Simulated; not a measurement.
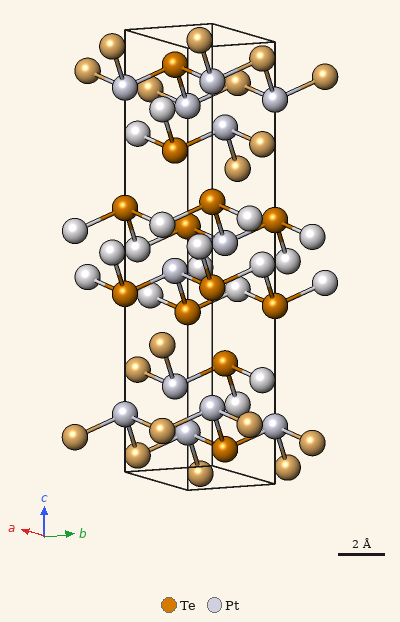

Fig. 1: The structure as given in the input (ball-and-stick view of the cell 3 times as large as that of the calculation, set on its symmetry axes, seen at an oblique angle; neighbours outside the cell are drawn fainter).

## Run report: PtTe, single-point calculation (part 1 of 2)

The run: single-point calculation of PtTe (4 atoms in the cell). Method and program: DFT, LDA, plane waves, PAW, spin-orbit coupling.

The structure derives from an entry of the Crystallography Open Database. Figures and captions count atoms from 1; the log counts them from 0 in places.

## Log
```
basis.fft_grid_basis auto: the FFT boxes are laid along the combinations [[1, -1, 0], [0, 1, 0], [0, -1, 1]] of the cell's own vectors, 3.944, 7.101 and 3.944 Å long. The dense box has 48×90×48 points. Along the cell's own vectors, as sized, it would have 90×90×90, 3.52 times as many. Of the 12 symmetry operations that the crystal satisfies within crystal.symmetry.tolerance (time reversal apart; of a slab, those that keep its plane) the dense box along the cell's own vectors carries 12, and the one as laid loses 8 of those. basis.fft_grid_basis: typed keeps the cell's own vectors: state it where this run's energies or levels are differenced outside the engine with another run's, or held beside a run that keeps those vectors. Those combinations have planes normal to reciprocal vector 3, as the cell's own vectors have. Each planar average written beside output.write_density, output.write_potential has a row for each plane of the box: 48. The volumetric files lie along those combinations, not along the cell's own vectors: a cube or XSF file states them, and fields.json those of NumPy files.
Engine: dft, aarch64-unknown-linux-gnu
Pseudopotentials: kind: paw_fr
Pseudopotential: Te, paw_fr, valence charge 16, recommended cutoff 420 eV (normal), Te.paw#standard-fr
Pseudopotential: Pt, paw_fr, valence charge 18, recommended cutoff 420 eV (normal), Pt.paw#standard-fr
Functional definition: SPW92
  exchange = slater_x
  correlation = pw_c
non-collinear run that drives no moment, with spin-orbit: no starting moment large enough to seed its density (crystal.atoms[].spin), no starting occupations that ask for one, no magnetisation constraint and no magnetic field, so the semilocal B_xc is pinned to zero
Crystal: 4 atoms, lattice volume = 90.604 Å³
Basis set: ecut = 420 eV, 1775 PW (Γ), FFT grids on a1−a2, a2, −a2+a3
Bands: 82, of which v1, the nominal top of the filled ones, is band 68 counted from 1 (67 counted from 0)
Symmetry: 12 space group operations + 12 with time reversal
Magnetic group: BNS 166.98 (UNI 1328), of the structure as read, at distance tolerance 4.5e-5 Å
k-points: 65 of 512
Projection manifold: j_resolved (fully-relativistic pseudo-atomic orbitals)
Non-local potential: Te, projectors of the file, l = 0: 2, l = 1: 4, l = 2: 4, l = 3: 4
Non-local potential: Pt, projectors of the file, l = 0: 3, l = 1: 4, l = 2: 4, l = 3: 2
PAW form: soft (Blöchl's): semilocal exchange-correlation on the pseudo side does not see the compensation charge
PAW frozen core: Te, regenerated for the run's functional, and the local potential with it (the file was generated under x = pbe(κ = 0.804, μ = 0.2195149727645171), c = pbe(β = 0.06672455060314922))
PAW frozen core: Pt, regenerated for the run's functional, and the local potential with it (the file was generated under x = pbe(κ = 0.804, μ = 0.2195149727645171), c = pbe(β = 0.06672455060314922))
PAW one-centre angular grid: Te, 590 points (default); XC on 64 Gauss nodes
PAW one-centre angular grid: Pt, 590 points (default); XC on 64 Gauss nodes
Initial density: superposition of atomic densities (chi_scale 0.1, normalization cell, long waves kept (reshape's long-wave potential 0.07 eV rms))
Initial wavefunctions: pseudopotential atomic-orbital guess
Functional: x = slater, c = lda
SCF iter   1: F=—  HF=-38219.004640 eV  |F-HF|=—  |Δ(HF+E_count)|=         —  Δρ=8.15e-2  dr2=8.06e0  dr2_m=0.00e0 (ungated)  ethr=3.10e-3  |M|=0.00e0 ∫|m|=0.00e0 μB  |m|>n=0.0e0 m-floor=0.0e0 τ_xc=0.0e0  β_m=0.30  ⟨swp⟩=7.6  Hψ=12734  notcnv=0  defer=114
preconditioner: auto → Kerker (q_TF=auto, 2.601 Å⁻¹)  [metal: Δε(μ)=0.047 eV  Ē_g=8.596 eV  σ=0.050 eV  W_gap=0.48  n_scr=28 (ndim 8)  ℏωp=22.1 eV  f_vac=0.011  D(μ)=2.06/eV (n_scr^D=16)]
spin=Noncollinear: Kerker preconditioning applied to the charge; magnetization (m_x, m_y, m_z) channels mix plain (no charge-response kernel on spin).
SCF iter   2: F=—  HF=-38217.816588 eV  |F-HF|=—  |Δ(HF+E_count)|=    1.19e0  Δρ=4.49e-2  dr2=1.96e0  dr2_m=0.00e0 (ungated)  ethr=3.10e-3  |M|=0.00e0 ∫|m|=0.00e0 μB  |m|>n=0.0e0 m-floor=0.0e0 τ_xc=0.0e0  β_m=0.45  ⟨swp⟩=2.0  Hψ=3859  notcnv=0  defer=530
SCF iter   3: F=—  HF=-38217.432286 eV  |F-HF|=—  |Δ(HF+E_count)|=   3.84e-1  Δρ=1.17e-2  dr2=5.86e-2  dr2_m=0.00e0 (ungated)  ethr=2.89e-3  |M|=0.00e0 ∫|m|=0.00e0 μB  |m|>n=0.0e0 m-floor=0.0e0 τ_xc=0.0e0  β_m=0.72  ⟨swp⟩=2.0  Hψ=3433  notcnv=0  defer=530
SCF iter   4: F=—  HF=-38217.431858 eV  |F-HF|=—  |Δ(HF+E_count)|=   4.28e-4  Δρ=2.04e-3  dr2=5.77e-3  dr2_m=0.00e0 (ungated)  ethr=8.61e-5  |M|=0.00e0 ∫|m|=0.00e0 μB  |m|>n=0.0e0 m-floor=0.0e0 τ_xc=0.0e0  β_m=0.73  ⟨swp⟩=2.6  Hψ=4787  notcnv=0  defer=532
SCF iter   5: F=—  HF=-38217.430897 eV  |F-HF|=—  |Δ(HF+E_count)|=   9.61e-4  Δρ=8.74e-4  dr2=1.90e-3  dr2_m=0.00e0 (ungated)  ethr=8.48e-6  |M|=0.00e0 ∫|m|=0.00e0 μB  |m|>n=0.0e0 m-floor=0.0e0 τ_xc=0.0e0  β_m=0.86  ⟨swp⟩=1.0  Hψ=2402  notcnv=0  defer=532
SCF iter   6: F=—  HF=-38217.430569 eV  |F-HF|=—  |Δ(HF+E_count)|=   3.29e-4  Δρ=2.16e-4  dr2=1.21e-4  dr2_m=0.00e0 (ungated)  ethr=2.79e-6  |M|=0.00e0 ∫|m|=0.00e0 μB  |m|>n=0.0e0 m-floor=0.0e0 τ_xc=0.0e0  β_m=0.90  ⟨swp⟩=2.1  Hψ=3272  notcnv=0  defer=532
SCF iter   7: F=—  HF=-38217.430549 eV  |F-HF|=—  |Δ(HF+E_count)|=   1.95e-5  Δρ=7.89e-5  dr2=2.01e-5  dr2_m=0.00e0 (ungated)  ethr=1.79e-7  |M|=0.00e0 ∫|m|=0.00e0 μB  |m|>n=0.0e0 m-floor=0.0e0 τ_xc=0.0e0  β_m=0.95  ⟨swp⟩=2.4  Hψ=3399  notcnv=0  defer=532
SCF iter   8: F=—  HF=-38217.430591 eV  |F-HF|=—  |Δ(HF+E_count)|=   4.19e-5  Δρ=1.91e-5  dr2=9.80e-7  dr2_m=0.00e0 (ungated)  ethr=2.96e-8  |M|=0.00e0 ∫|m|=0.00e0 μB  |m|>n=0.0e0 m-floor=0.0e0 τ_xc=0.0e0  β_m=0.98  ⟨swp⟩=2.0  Hψ=3305  notcnv=0  defer=532
SCF iter   9: F=-38217.430591 eV  HF=-38217.430591 eV  |F-HF|=4.47e-8  |Δ(HF+E_count)|=   1.83e-7  Δρ=7.15e-6  dr2=9.51e-8  dr2_m=0.00e0 (ungated)  ethr=1.47e-10  |M|=0.00e0 ∫|m|=0.00e0 μB  |m|>n=0.0e0 m-floor=0.0e0 τ_xc=0.0e0  ⟨swp⟩=14.0  Hψ=20748  notcnv=0
SCF 1 converged in 9 iterations: F = -38217.430591 eV  dr2 = 9.51e-8
  greatest PAW one-centre occupation: 1.000 electrons in one spin orbital (limit 2), on the Pt atom at site 3 (counted from 0), in its partial waves of l = 0
```

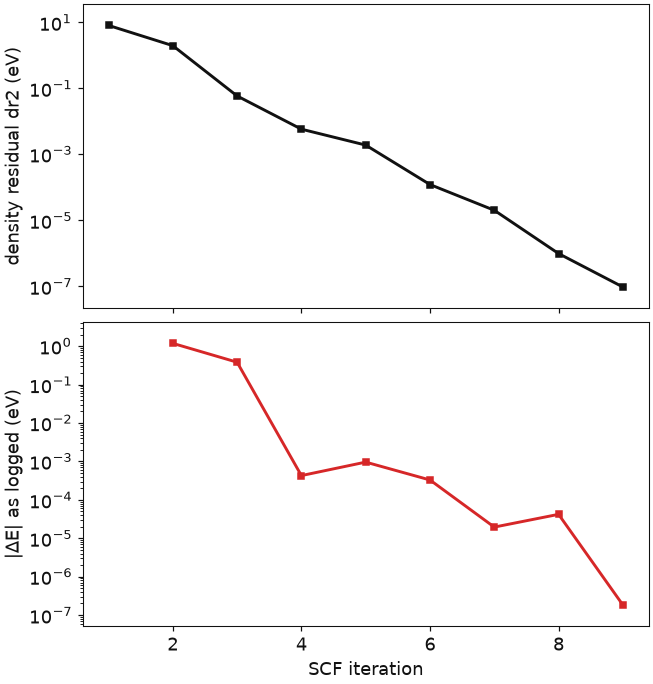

Fig. 2: Convergence of the self-consistent field: density residual dr2 and size of the energy change against the SCF iteration. The residual falls at every step.

```
SCF converged after 9 iterations
Magnetization: |M| = 0.0000 μB,  M = (+0.0000, +0.0000, +0.0000) μB
Absolute magnetization: 0.0000 μB (∫|m|)
  site 0: m = (+0.0000, +0.0000, +0.0000) μB, |m| = 0.0000 μB  (R = 1.07 Å)
  site 1: m = (+0.0000, +0.0000, +0.0000) μB, |m| = 0.0000 μB  (R = 1.07 Å)
  site 2: m = (+0.0000, +0.0000, +0.0000) μB, |m| = 0.0000 μB  (R = 1.07 Å)
  site 3: m = (+0.0000, +0.0000, +0.0000) μB, |m| = 0.0000 μB  (R = 1.07 Å)
Free energy (F): -38217.430591 eV
Harris-Foulkes:  -38217.430591 eV  (|F-HF|=4.47e-8)
Internal energy: -38217.428754 eV  (E = F + TS)
E sigma→0 (E₀):  -38217.429673 eV
Entropy (-TS):   -0.001836 eV (-0.459 meV/atom)
Fermi energy:    14.261693 eV
--- Per-component energies (eV) ---
  E_band       = -957.774011
  E_kinetic    = 1645.140147
  E_local      = -7135.072932  (includes V_loc(G=0)·N_el)
  E_nonlocal   = -218.975775
  E_hartree    = 3458.907232
  E_xc         = -771.234409
  E_vxc        = -818.801997  (∫ρ·V_xc dr)
  E_paw        = -27432.471117  (= ΣΔE_a)
  E_vpaw       = -1347.873693  (= ΣTr[D̂ρ^β])
  E_aug_tail   = 0.000001  (compensation charges beyond the density's cutoff)
  E_ewald      = -7766.038343
  E_core_change = 2.316441  (= ΣΔE_core)
  E_smearing   = -0.001836  (= −TS)
  E_closure    = 0.000000  (closes the sum)
  Σ components = -38217.430591   (vs F -38217.430591, Δ=0.00e0)
--- Forces (eV/Å), atoms counted from 1 ---
  atom   1  Te    -0.00000000     0.00000000     0.05506043
  atom   2  Te     0.00000000    -0.00000000    -0.05506043
  atom   3  Pt    -0.00000000    -0.00000000    -0.17666273
  atom   4  Pt     0.00000000     0.00000000     0.17666273
  max |Σ_I F_I| component: 1.45e-19 eV/Å
--- Stress (GPa, compression-positive) ---
       -1.544002      -0.000000       0.000000
       -0.000000      -1.544002      -0.000000
        0.000000      -0.000000      -2.133785
  P = ⅓ Tr σ = -1.7406 GPa (-17.406 kbar)
--- Band table (eV; the first three rows and the last of 65) ---
  k-point 0: bands = ["-84.1549", "-84.1549", "-84.1306", "-84.1306", "-49.5747", "-49.5747", "-49.5059", "-49.5059", "-34.5623", "-34.5623", "-34.4390", "-34.4390", "-34.3793", "-34.3793", "-34.2859", "-34.2859", "-23.7564", "-23.7564", "-23.7554", "-23.7554", "-23.7404", "-23.7404", "-23.7366", "-23.7366", "-22.2894", "-22.2894", "-22.2880", "-22.2880", "-22.2739", "-22.2739", "-22.2692", "-22.2692", "-22.2613", "-22.2613", "-22.2591", "-22.2591", "0.8892", "0.8892", "2.3657", "2.3657", "7.3920", "7.3920", "8.5243", "8.5243", "8.5789", "8.5789", "9.0121", "9.0121", "9.4078", "9.4078", "9.7675", "9.7675", "10.9197", "10.9197", "11.5263", "11.5263", "11.9918", "11.9918", "12.2456", "12.2456", "12.8974", "12.8974", "14.4655", "14.4655", "15.0706", "15.0706", "15.3062", "15.3062", "15.5827", "15.5827", "17.0338", "17.0338", "17.2589", "17.2589", "18.8370", "18.8370", "19.8739", "19.8739", "20.7453", "20.7453", "21.1235", "21.1235"]
  k-point 1: bands = ["-84.1541", "-84.1541", "-84.1314", "-84.1314", "-49.5724", "-49.5724", "-49.5083", "-49.5083", "-34.5600", "-34.5600", "-34.4477", "-34.4477", "-34.3724", "-34.3724", "-34.2879", "-34.2879", "-23.7563", "-23.7563", "-23.7554", "-23.7554", "-23.7403", "-23.7403", "-23.7366", "-23.7366", "-22.2890", "-22.2890", "-22.2875", "-22.2875", "-22.2740", "-22.2740", "-22.2696", "-22.2696", "-22.2610", "-22.2610", "-22.2588", "-22.2588", "1.0515", "1.0515", "2.4239", "2.4239", "7.5507", "7.5507", "8.5768", "8.5768", "8.6260", "8.6260", "8.9911", "8.9911", "9.4989", "9.4989", "9.7179", "9.7179", "10.7256", "10.7256", "11.0893", "11.0893", "12.0963", "12.0963", "12.2147", "12.2147", "12.9099", "12.9099", "13.6385", "13.6385", "14.7572", "14.7572", "15.4151", "15.4151", "16.0016", "16.0016", "16.4339", "16.4339", "16.7940", "16.7940", "19.5149", "19.5149", "19.8184", "19.8184", "20.6198", "20.6198", "21.1689", "21.1689"]
  k-point 2: bands = ["-84.1518", "-84.1518", "-84.1337", "-84.1337", "-49.5663", "-49.5663", "-49.5150", "-49.5150", "-34.5537", "-34.5537", "-34.4643", "-34.4643", "-34.3609", "-34.3609", "-34.2922", "-34.2922", "-23.7561", "-23.7561", "-23.7553", "-23.7553", "-23.7398", "-23.7398", "-23.7366", "-23.7366", "-22.2880", "-22.2880", "-22.2864", "-22.2864", "-22.2740", "-22.2740", "-22.2706", "-22.2706", "-22.2603", "-22.2603", "-22.2581", "-22.2581", "1.4849", "1.4849", "2.5877", "2.5877", "7.8209", "7.8209", "8.2648", "8.2648", "8.7123", "8.7123", "9.2509", "9.2509", "9.5855", "9.5855", "10.0001", "10.0001", "10.4584", "10.4584", "10.8056", "10.8056", "11.8569", "11.8569", "12.1130", "12.1130", "12.4090", "12.4090", "12.8289", "12.8289", "13.8086", "13.8086", "14.4728", "14.4728", "15.5223", "15.5223", "16.0522", "16.0522", "17.5268", "17.5268", "18.6324", "18.6324", "19.6250", "19.6250", "20.8924", "20.8924", "21.8082", "21.8082"]
  k-point 64: bands = ["-84.1549", "-84.1549", "-84.1306", "-84.1306", "-49.5747", "-49.5747", "-49.5059", "-49.5059", "-34.5623", "-34.5623", "-34.4390", "-34.4390", "-34.3793", "-34.3793", "-34.2859", "-34.2859", "-23.7565", "-23.7565", "-23.7554", "-23.7554", "-23.7398", "-23.7398", "-23.7373", "-23.7373", "-22.2892", "-22.2892", "-22.2881", "-22.2881", "-22.2742", "-22.2742", "-22.2689", "-22.2689", "-22.2605", "-22.2605", "-22.2600", "-22.2600", "1.4930", "1.4930", "1.5006", "1.5006", "8.5437", "8.5437", "8.5999", "8.5999", "8.6347", "8.6347", "8.9769", "8.9769", "9.2215", "9.2215", "9.5704", "9.5704", "10.7080", "10.7080", "11.5342", "11.5342", "12.0771", "12.0771", "12.2413", "12.2413", "12.7308", "12.7308", "12.9195", "12.9195", "14.9450", "14.9450", "15.9010", "15.9010", "16.2276", "16.2276", "16.4070", "16.4070", "17.7872", "17.7872", "18.7869", "18.7869", "19.2111", "19.2111", "20.8002", "20.8002", "21.3394", "21.3394"]
```

Cost: the run behind this (4 atoms in its input) took 51 s of wall time on 4 threads of Arm Neoverse V2, with a peak memory of 1.4 GiB. Command: `dft run input.yaml --threads 4 --pin off --max-ram 9216MiB --backend cpu --events-out ev --progress --plain --runs-dir out`. The host was shared with other jobs. The program was a development build.
